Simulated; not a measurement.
# Levels of theory for the phonons of WC (Qusongite, P-6m2), part 2 of 3

Aim: how much do the phonons of WC (Qusongite, P-6m2) hang on the functional and the potentials, and what does each cost?

DFT PBEsol, scalar-relativistic, plane waves, PAW; PAW set soft_1 (the session's first sound run).

So far. Step 3 (Tight relaxation): The forces vanish by symmetry and the pressure is 0.000 GPa, within the tolerances set. The cell now holds 10.29 Å³/atom.

**4. Phonons at this level, cutoff 420 eV, spin none**

Phonons at the base level, against which the other rungs are read.

File input.yaml:

```yaml
crystal:
  lattice:
    - [2.8985956679, 0.0, 0.0]
    - [-1.4492978339, 2.5102574837, 0.0]
    - [0.0, 0.0, 2.8280965508]
  atoms:
    - { symbol: W, position: [0.0, 0.0, 0.0] }
    - { symbol: C, position: [0.6666666667, 0.3333333333, 0.5] }
kpoints:
  mp_grid: { grid: [18, 18, 16] }
hamiltonian:
  xc: pbesol
  pseudopotentials: { kind: paw, paw: { folder: soft_1 }, xc_functional: pbe }
scf:
  occupations: { method: methfessel_paxton, width: 0.2 }
output:
  eigenvalues: true
phonons:
  method: dfpt
```

Launch:

```sh
$ dft run input.yaml --threads 4 --pin off --max-ram 16384MiB --backend cpu --events-out ev --progress --plain --runs-dir out
```

Numbers of over 12 decimals in the logs are rounded to 6 here.

The log of the run:

```text
zone centre: on kpoints.mp_grid the ground state, and the responses unless they are solved on pairs of k-points, stand on 819 of the mesh's 5184 k-points, reduced under 4 symmetry operations, with k and −k counted as one. Each operation leaves every solved displacement unchanged or reverses it
[...]
Crystal: 2 atoms, lattice volume = 20.578 Å³
Basis set: ecut = 420 eV, 405 PW (Γ), exchange–correlation on 40×40×40 points (8 copies of the dense FFT grid, shifted against one another)
Bands: 13, of which v1, the nominal top of the filled ones, is band 9 counted from 1 (8 counted from 0)
Symmetry: 12 space group operations
k-points: 819 of 5184 (irreducible under 4 space group operations, time reversal used)
[...]
SCF iter   1: F=—  HF=-10505.938626 eV  |F-HF|=—  |Δ(HF+E_count)|=         —  Δρ=1.30e-1  dr2=4.66e0  ethr=3.10e-3  ⟨swp⟩=5.0  Hψ=53349  notcnv=0
[...]
SCF iter   9: F=-10504.746435 eV  HF=-10504.746435 eV  |F-HF|=5.46e-12  |Δ(HF+E_count)|=  3.64e-12  S|Δr|=    0.00e0  Δρ=7.39e-8  dr2=1.28e-12  ethr=1.00e-12  ⟨swp⟩=5.1  Hψ=40372  notcnv=0
SCF 1 converged in 9 iterations: F = -10504.746435 eV  dr2 = 1.28e-12
[...]
DFPT response loops at Γ: preconditioner auto → Kerker (q_TF=auto, 2.668 Å⁻¹) (partly filled bands, converged f_vac=0.000); β = 1.00, the filter's whole step (`scf.mixing.beta` (0.50) is not read by the response loops under this deck's `scf.mixing.preconditioner`; to damp them name `kerker` or `kerker_dos`, under which they read `scf.mixing.beta`, and type it under 1.00, their step now; both keys bind the ground state too); Broyden in place of MSR1
SCF converged after 9 iterations
[...]
Free energy (F): -10504.746435 eV
[...]
Internal energy: -10504.746303 eV  (E = F + TS)
E sigma→0 (E₀):  -10504.746402 eV
Entropy (-TS):   -0.000132 eV (-0.066 meV/atom)
Fermi energy:    20.493507 eV
[...]
--- Band table (eV; the first three rows and the last of 819) ---
  k-point 0: bands = [... 5 lower, 16.1148, 17.1185, 17.1185, 20.6109, 23.7593, 23.7593, 26.1834, 26.1834]
  k-point 1: bands = [... 5 lower, 16.0731, 17.1627, 17.1627, 20.5908, 23.4037, 23.4037, 26.4038, 26.4038]
  k-point 2: bands = [... 5 lower, 15.8978, 17.2920, 17.2920, 20.6210, 22.6562, 22.6562, 26.7182, 26.7182]
  k-point 818: bands = [... 5 lower, 14.0634, 14.6980, 18.5070, 19.2217, 25.6088, 25.9936, 26.5985, 30.1662]
--- Phonons (Γ-DFPT): 4 representative perturbations + reference, on 819 of 5184 k-points (Σ response iterations 12) ---
  k mesh reduced under 4 symmetry operations, with k and −k counted as one. Each operation leaves every solved displacement unchanged or reverses it
  ASR residual: 5.745e-5 → 0.000e0 eV/Å²; symmetrization residual: 1.238e-6 eV/Å²
  ASR residual per site (eV/Å²): 5.75e-5 9.66e-6
  Γ frequencies (cm⁻¹): 0.00 0.00 0.00 592.24 616.28 616.28
  non-analytic LO–TO correction: not included (Born effective charges unavailable; polar crystals: no LO–TO splitting at Γ)
```

Wall time 23 s (4 threads of Arm Neoverse V2, shared host); peak memory 0.88 GiB; 83 s of CPU time.

This step gave:

```
sum-rule residual before enforcement                    : 5.75e-5 eV/Å²
point group                                             : -6m2
highest optical mode at the zone centre (no LO-TO term) : 616.3 cm⁻¹
lowest optical zone-centre mode                         : 592.2 cm⁻¹
```

Patterns of degenerate modes are one choice out of their space. Modes at Γ, with each element's share of the kinetic energy:

| mode | frequency (cm⁻¹) | symmetry | W % | C % |
| --- | --- | --- | --- | --- |
| 1 | 0.0 | acoustic | 94 | 6 |
| 2 | 0.0 | acoustic | 94 | 6 |
| 3 | 0.0 | acoustic | 94 | 6 |
| 4 | 592.2 | A2'' | 6 | 94 |
| 5 | 616.3 | E' | 6 | 94 |
| 6 | 616.3 | E' | 6 | 94 |

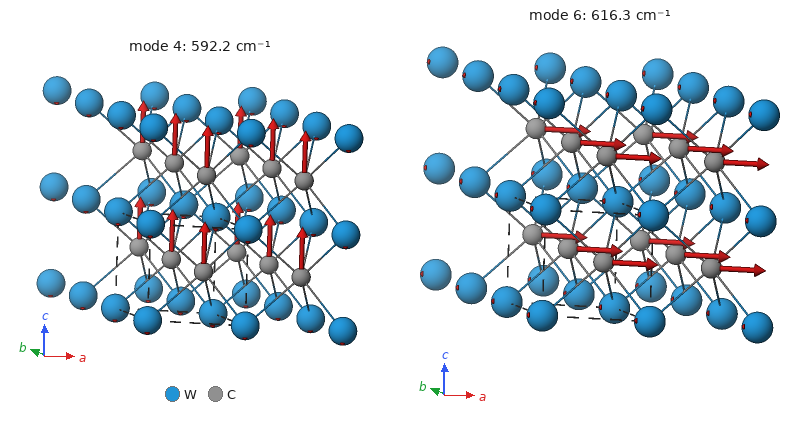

Displacement patterns of modes 4 and 6 at Γ; arrows are exaggerated. Bonds to atoms that aren't drawn are left out. 2×3×2 cells are drawn. Some periodic images of atoms are drawn too.

Acoustic zeros apart, the lowest mode solved is real, 592 cm⁻¹.

**5. Relaxation at the next level, cutoff 420 eV, spin none**

LDA is the simplest rung. It overbinds, so a smaller cell is to be expected. The cell is relaxed at this level first, starting from the base cell; the level goes from PBEsol, PAW; PAW set soft_1 to LDA, PAW; PAW set soft_1.

This step: DFT LDA, scalar-relativistic, plane waves, PAW; PAW set soft_1.

input.yaml, the sections that differ from step 4:

```yaml
hamiltonian:
  xc: lda
  pseudopotentials: { kind: paw, paw: { folder: soft_1 }, xc_functional: pbe }
output:
  forces: true
  stress: true
  eigenvalues: true
relax:
  adjacent_minimum: "off"
  f_tol: 0.001
  max_steps: 60
  cell: { stress_tol: 0.01 }
# crystal, kpoints, scf: as in step 4
# phonons: removed
```

The log of the run:

```text
[...]
Crystal: 2 atoms, lattice volume = 20.578 Å³
Basis set: ecut = 420 eV, 405 PW (Γ)
Bands: 13, of which v1, the nominal top of the filled ones, is band 9 counted from 1 (8 counted from 0)
Symmetry: 12 space group operations
[...]
k-points: 333 of 5184 (time reversal used)
[...]
k-point 332: bands = [... 5 lower, 13.2549, 15.2171, 19.1347, 20.0201, 25.2014, 27.3605, 28.4841, 30.0392]
--- Relaxed structure (6 steps of the walk, 6 accepted, 2 SCFs on fresh bases) ---
[...]
cell:  # Å, volume = 20.2602 Å³
    - [2.883931, -2.8721385993372106e-11, 0]
    - [-1.441965, 2.497557, 0]
    - [0, 0, 2.812834]
  atoms:
    - { symbol: W, position: [-3.7007434155248937e-17, 0, 0.0] }
    - { symbol: C, position: [0.666667, 0.333333, 0.500000] }
[key lines of the parts left out:]
SCF converged after 3 iterations
Free energy (F): -10374.179923 eV
Fermi energy:    20.680673 eV
P = ⅓ Tr σ = -0.0004 GPa (-0.004 kbar)
```

Run time: 17 s. Hardware: 4 threads; peak memory 0.47 GiB.

The steps of the relaxation:

| step | energy less that of the first step (eV) | largest force component (eV/Å) | pressure (GPa) | volume (Å³) |
| --- | --- | --- | --- | --- |
| 1 | 0.0000 | 0.0000 | -6.42 | 20.58 |
| 2 | -0.0049 | 0.0000 | 3.63 | 20.09 |
| 3 | -0.0067 | 0.0000 | 0.08 | 20.26 |
| 4 | -0.0069 | 0.0000 | 0.01 | 20.26 |
| 5 | -0.0069 | 0.0000 | 0.00 | 20.26 |
| 6* | -0.0065 | 0.0000 | -0.03 | 20.26 |
| 7 | -0.0065 | 0.0000 | 0.00 | 20.26 |
| 8* | -0.0065 | 0.0000 | 0.00 | 20.26 |

Relaxation steps marked * repeat the geometry before them on a plane-wave basis chosen anew for their cell, so energy and pressure can jump there.

Forces are held to the 12 operations that the run works with; a distortion that breaks them can't arise in this run.

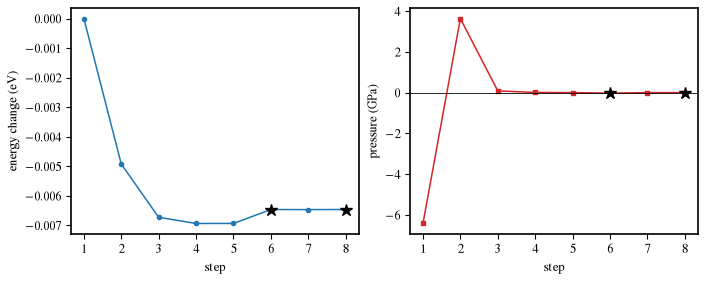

Energy and pressure along the relaxation. Stars mark steps on a basis chosen anew.

| conventional cell, symmetrised | before | after | change |
| --- | --- | --- | --- |
| a (Å) | 2.899 | 2.884 | -0.5 % |
| b (Å) | 2.899 | 2.884 | -0.5 % |
| c (Å) | 2.828 | 2.813 | -0.5 % |
| volume (Å³/atom) | 10.29 | 10.13 | -1.5 % |

The relaxed structure:

```cif
data_structure
_symmetry_space_group_name_H-M 'P 1'
_symmetry_Int_Tables_number 1
_cell_length_a 2.8839
_cell_length_b 2.8839
_cell_length_c 2.8128
_cell_angle_alpha 90.000
_cell_angle_beta 90.000
_cell_angle_gamma 120.000
_cell_volume 20.26
loop_
_atom_site_label
_atom_site_type_symbol
_atom_site_fract_x
_atom_site_fract_y
_atom_site_fract_z
_atom_site_occupancy
W1 W 0.00000 0.00000 0.00000 1
C2 C 0.66667 0.33333 0.50000 1
```

This step gave:

```
pressure        : -3.66e-4 GPa
volume per atom : 10.13 Å³
```

The volume is 10.13 Å³/atom, -1.5 % against the base level.

**6. Phonons at this level, cutoff 420 eV, spin none (run 2)**

Phonons at this level's own cell.

input.yaml, the sections that differ from step 5:

```yaml
crystal:
  lattice:
    - [2.8839305967, 0.0, 0.0]
    - [-1.4419652983, 2.4975571595, 0.0]
    - [0.0, 0.0, 2.8128336116]
  atoms:
    - { symbol: W, position: [0.0, 0.0, 0.0] }
    - { symbol: C, position: [0.6666666667, 0.3333333333, 0.5] }
output:
  eigenvalues: true
phonons:
  method: dfpt
# kpoints, hamiltonian, scf: as in step 5
# relax: removed
```

The log of the run:

```text
[...]
Crystal: 2 atoms, lattice volume = 20.260 Å³
Basis set: ecut = 420 eV, 405 PW (Γ), exchange–correlation on 40×40×40 points (8 copies of the dense FFT grid, shifted against one another)
Bands: 13, of which v1, the nominal top of the filled ones, is band 9 counted from 1 (8 counted from 0)
Symmetry: 12 space group operations
k-points: 819 of 5184 (irreducible under 4 space group operations, time reversal used)
[...]
k-point 2: bands = [... 5 lower, 16.0269, 17.4045, 17.4045, 20.8065, 22.8479, 22.8479, 26.9449, 26.9449]
  k-point 818: bands = [... 5 lower, 14.1557, 14.8443, 18.7149, 19.4020, 25.8652, 26.2625, 26.9323, 30.4405]
[...]
ASR residual: 4.228e-5 → 0.000e0 eV/Å²; symmetrization residual: 1.244e-6 eV/Å²
  ASR residual per site (eV/Å²): 4.23e-5 7.76e-6
  Γ frequencies (cm⁻¹): 0.00 0.00 0.00 601.32 626.61 626.61
[...]
[key lines of the parts left out:]
SCF converged after 9 iterations
Free energy (F): -10374.179924 eV
Fermi energy:    20.680673 eV
```

The job ended after 21 s (4 threads; peak memory 0.86 GiB).

The highest optical mode at the zone centre (no LO-TO term) is 626.6 cm⁻¹, +10.3 cm⁻¹ against the base run, at a volume -1.5 % from the base. Acoustic zeros apart, the lowest mode solved is real, 601 cm⁻¹.

**7. Relaxation at the next level, cutoff 420 eV, spin none (run 2)**

PBE is the common GGA; it tends to give cells a little large. The cell is relaxed at this level first, starting from the base cell; the level goes from PBEsol, PAW; PAW set soft_1 to PBE, PAW; PAW set soft_1.

This step: DFT PBE, scalar-relativistic, plane waves, PAW; PAW set soft_1.

File input.yaml:

```yaml
crystal:
  lattice:
    - [2.8985956679, 0.0, 0.0]
    - [-1.4492978339, 2.5102574837, 0.0]
    - [0.0, 0.0, 2.8280965508]
  atoms:
    - { symbol: W, position: [0.0, 0.0, 0.0] }
    - { symbol: C, position: [0.6666666667, 0.3333333333, 0.5] }
kpoints:
  mp_grid: { grid: [18, 18, 16] }
hamiltonian:
  xc: pbe
  pseudopotentials: { kind: paw, paw: { folder: soft_1 } }
scf:
  occupations: { method: methfessel_paxton, width: 0.2 }
output:
  forces: true
  stress: true
  eigenvalues: true
relax:
  adjacent_minimum: "off"
  f_tol: 0.001
  max_steps: 60
  cell: { stress_tol: 0.01 }
```

The log of the run:

```text
[...]
Crystal: 2 atoms, lattice volume = 20.578 Å³
Basis set: ecut = 420 eV, 405 PW (Γ), exchange–correlation on 40×40×40 points (8 copies of the dense FFT grid, shifted against one another)
Bands: 13, of which v1, the nominal top of the filled ones, is band 9 counted from 1 (8 counted from 0)
Symmetry: 12 space group operations
[...]
k-points: 333 of 5184 (time reversal used)
[...]
k-point 332: bands = [... 5 lower, 13.0129, 14.7633, 18.4958, 19.4692, 24.4291, 26.3338, 27.5600, 29.0964]
--- Relaxed structure (6 steps of the walk, 6 accepted, 2 SCFs on fresh bases) ---
[...]
cell:  # Å, volume = 21.0522 Å³
    - [2.921876, -2.9099286697174093e-11, 0]
    - [-1.460938, 2.530419, 0]
    - [0, 0, 2.847371]
  atoms:
    - { symbol: W, position: [-3.700743415524894e-17, 0, 0] }
    - { symbol: C, position: [0.666667, 0.333333, 0.5] }
[key lines of the parts left out:]
SCF converged after 4 iterations
Free energy (F): -10637.157123 eV
Fermi energy:    20.105166 eV
P = ⅓ Tr σ = -0.0006 GPa (-0.006 kbar)
```

It took 17 s on 4 threads; peak memory 0.43 GiB.

Relaxation path:

| step | energy less that of the first step (eV) | largest force component (eV/Å) | pressure (GPa) | volume (Å³) |
| --- | --- | --- | --- | --- |
| 1 | 0.0000 | 0.0000 | 9.19 | 20.58 |
| 2 | -0.0064 | 0.0000 | -4.43 | 21.32 |
| 3 | -0.0122 | 0.0000 | -0.57 | 21.08 |
| 4 | -0.0126 | 0.0000 | 0.02 | 21.05 |
| 5 | -0.0126 | 0.0000 | 0.00 | 21.05 |
| 6* | -0.0133 | 0.0000 | 0.03 | 21.05 |
| 7 | -0.0133 | 0.0000 | 0.00 | 21.05 |
| 8* | -0.0133 | 0.0000 | 0.00 | 21.05 |

Relaxation steps marked * repeat the geometry before them on a plane-wave basis chosen anew for their cell, so energy and pressure can jump there.

Forces are held to the 12 operations that the run works with; a distortion that breaks them can't arise in this run.

| conventional cell, symmetrised | before | after | change |
| --- | --- | --- | --- |
| a (Å) | 2.899 | 2.922 | +0.8 % |
| b (Å) | 2.899 | 2.922 | +0.8 % |
| c (Å) | 2.828 | 2.847 | +0.7 % |
| volume (Å³/atom) | 10.29 | 10.53 | +2.3 % |

The relaxed structure:

```xyz
2
Lattice="2.9219 0.0000 0.0000 -1.4609 2.5304 0.0000 0.0000 0.0000 2.8474" Properties=species:S:1:pos:R:3 pbc="T T T"
W     0.0000    0.0000    0.0000
C     1.4609    0.8435    1.4237
```

The volume is 10.53 Å³/atom, +2.3 % against the base level.

**8. Phonons at this level, cutoff 420 eV, spin none (run 3)**

Phonons at this level's own cell.

input.yaml, the sections that differ from step 7:

```yaml
crystal:
  lattice:
    - [2.9218758404, 0.0, 0.0]
    - [-1.4609379202, 2.5304187045, 0.0]
    - [0.0, 0.0, 2.847370838]
  atoms:
    - { symbol: W, position: [0.0, 0.0, 0.0] }
    - { symbol: C, position: [0.6666666667, 0.3333333333, 0.5] }
output:
  eigenvalues: true
phonons:
  method: dfpt
# kpoints, hamiltonian, scf: as in step 7
# relax: removed
```

The log of the run:

```text
[...]
Crystal: 2 atoms, lattice volume = 21.052 Å³
Basis set: ecut = 420 eV, 405 PW (Γ), exchange–correlation on 40×40×40 points (8 copies of the dense FFT grid, shifted against one another)
Bands: 13, of which v1, the nominal top of the filled ones, is band 9 counted from 1 (8 counted from 0)
Symmetry: 12 space group operations
k-points: 819 of 5184 (irreducible under 4 space group operations, time reversal used)
[...]
k-point 2: bands = [... 5 lower, 15.6408, 16.9871, 16.9871, 20.2190, 22.2192, 22.2192, 26.1657, 26.1657]
  k-point 818: bands = [... 5 lower, 13.8562, 14.4141, 18.1080, 18.8693, 25.0524, 25.4267, 25.9834, 29.5033]
[...]
ASR residual: 2.568e-5 → 0.000e0 eV/Å²; symmetrization residual: 7.337e-7 eV/Å²
  ASR residual per site (eV/Å²): 2.56e-5 2.57e-5
  Γ frequencies (cm⁻¹): 0.00 0.00 0.00 567.17 597.60 597.60
[...]
[key lines of the parts left out:]
SCF converged after 9 iterations
Free energy (F): -10637.157123 eV
Fermi energy:    20.105166 eV
```

Wall time 25 s (4 threads); peak memory 0.89 GiB.

Patterns of degenerate modes are one choice out of their space. The modes at Γ (shares of kinetic energy by element, %):

| mode | frequency (cm⁻¹) | symmetry | W % | C % |
| --- | --- | --- | --- | --- |
| 1 | 0.0 | acoustic | 94 | 6 |
| 2 | 0.0 | acoustic | 94 | 6 |
| 3 | 0.0 | acoustic | 94 | 6 |
| 4 | 567.2 | A2'' | 6 | 94 |
| 5 | 597.6 | E' | 6 | 94 |
| 6 | 597.6 | E' | 6 | 94 |

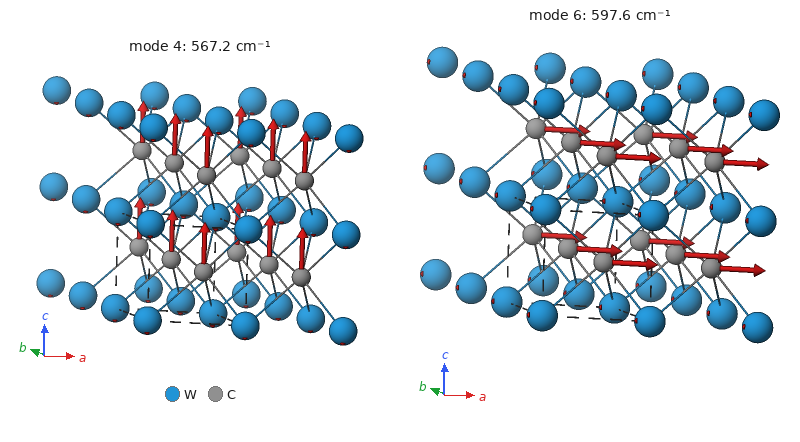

Displacement patterns of modes 4 and 6 at Γ; arrows are exaggerated. Bonds to atoms that aren't drawn are left out. 2×3×2 cells are drawn. Some periodic images of atoms are drawn too.

The highest optical mode at the zone centre (no LO-TO term) is 597.6 cm⁻¹, -18.7 cm⁻¹ against the base run, at a volume +2.3 % from the base. Acoustic zeros apart, the lowest mode solved is real, 567 cm⁻¹.

**9. Relaxation at the next level, cutoff 420 eV, spin none (run 3)**

PBE is the common GGA; it tends to give cells a little large. A dispersion correction is added, which pulls weakly bound parts together and so changes the cell and the soft modes. The cell is relaxed at this level first, starting from the base cell; the level goes from PBEsol, PAW; PAW set soft_1 to PBE+D3(BJ), PAW; PAW set soft_1. More than one thing changes, so a shift can't be laid on one alone.

This step: DFT PBE+D3(BJ), scalar-relativistic, plane waves, PAW; PAW set soft_1.

File input.yaml:

```yaml
crystal:
  lattice:
    - [2.8985956679, 0.0, 0.0]
    - [-1.4492978339, 2.5102574837, 0.0]
    - [0.0, 0.0, 2.8280965508]
  atoms:
    - { symbol: W, position: [0.0, 0.0, 0.0] }
    - { symbol: C, position: [0.6666666667, 0.3333333333, 0.5] }
kpoints:
  mp_grid: { grid: [18, 18, 16] }
hamiltonian:
  xc: pbe
  dispersion: d3bj
  pseudopotentials: { kind: paw, paw: { folder: soft_1 } }
scf:
  occupations: { method: methfessel_paxton, width: 0.2 }
output:
  forces: true
  stress: true
  eigenvalues: true
relax:
  adjacent_minimum: "off"
  f_tol: 0.001
  max_steps: 60
  cell: { stress_tol: 0.01 }
```

The log of the run:

```text
[...]
Crystal: 2 atoms, lattice volume = 20.578 Å³
Basis set: ecut = 420 eV, 405 PW (Γ), exchange–correlation on 40×40×40 points (8 copies of the dense FFT grid, shifted against one another)
Bands: 13, of which v1, the nominal top of the filled ones, is band 9 counted from 1 (8 counted from 0)
Symmetry: 12 space group operations
[...]
k-points: 333 of 5184 (time reversal used)
[...]
k-point 332: bands = [... 5 lower, 13.2942, 15.1309, 18.9379, 19.8908, 24.9800, 26.9798, 28.1901, 29.7325]
--- Relaxed structure (5 steps of the walk, 4 accepted, 1 SCFs on fresh bases) ---
[...]
cell:  # Å, volume = 20.6631 Å³
    - [2.902062, -2.890196388622377e-11, 0]
    - [-1.451031, 2.513260, 0]
    - [0, 0, 2.833024]
  atoms:
    - { symbol: W, position: [-3.7007434155248937e-17, 0, 0] }
    - { symbol: C, position: [0.666667, 0.333333, 0.5] }
[key lines of the parts left out:]
SCF converged after 4 iterations
Free energy (F): -10638.076264 eV
Fermi energy:    20.546085 eV
P = ⅓ Tr σ = 0.0060 GPa (0.060 kbar)
```

Run time: 13 s. Hardware: 4 threads; peak memory 0.43 GiB.

The steps of the relaxation:

| step | energy less that of the first step (eV) | largest force component (eV/Å) | pressure (GPa) | volume (Å³) |
| --- | --- | --- | --- | --- |
| 1 | 0.0000 | 0.0000 | 1.71 | 20.58 |
| 2 | -0.0002 | 0.0000 | -0.80 | 20.70 |
| 3 | -0.0003 | 0.0000 | 0.01 | 20.66 |
| 4 | -0.0003 | 0.0000 | 0.02 | 20.66 |
| 5 | -0.0003 | 0.0000 | 0.00 | 20.66 |
| 6* | -0.0005 | 0.0000 | 0.01 | 20.66 |

Relaxation steps marked * repeat the geometry before them on a plane-wave basis chosen anew for their cell, so energy and pressure can jump there. Relaxation step 4 was tried and not accepted.

The run keeps the 12 symmetry operations that it works with, so distortions that break them were not tested.

| conventional cell, symmetrised | before | after | change |
| --- | --- | --- | --- |
| a (Å) | 2.899 | 2.902 | +0.1 % |
| b (Å) | 2.899 | 2.902 | +0.1 % |
| c (Å) | 2.828 | 2.833 | +0.2 % |
| volume (Å³/atom) | 10.29 | 10.33 | +0.4 % |

The relaxed structure:

```xyz
2
Lattice="2.9021 0.0000 0.0000 -1.4510 2.5133 0.0000 0.0000 0.0000 2.8330" Properties=species:S:1:pos:R:3 pbc="T T T"
W     0.0000    0.0000    0.0000
C     1.4510    0.8378    1.4165
```

The volume is 10.33 Å³/atom, +0.4 % against the base level.

The cell grew by 0.4 % in volume.

(Continued in part 3 of 3.)

[Logs are printed without paths, hosts, clocks, repeated set-up lines and the standing remarks that a program may print on its own settings, such as how far it seeks lower states.]

[Hosts, paths, dates, database ids (printed as entryN), source tags and the programs' standing remarks are cut or masked in the printed files.]
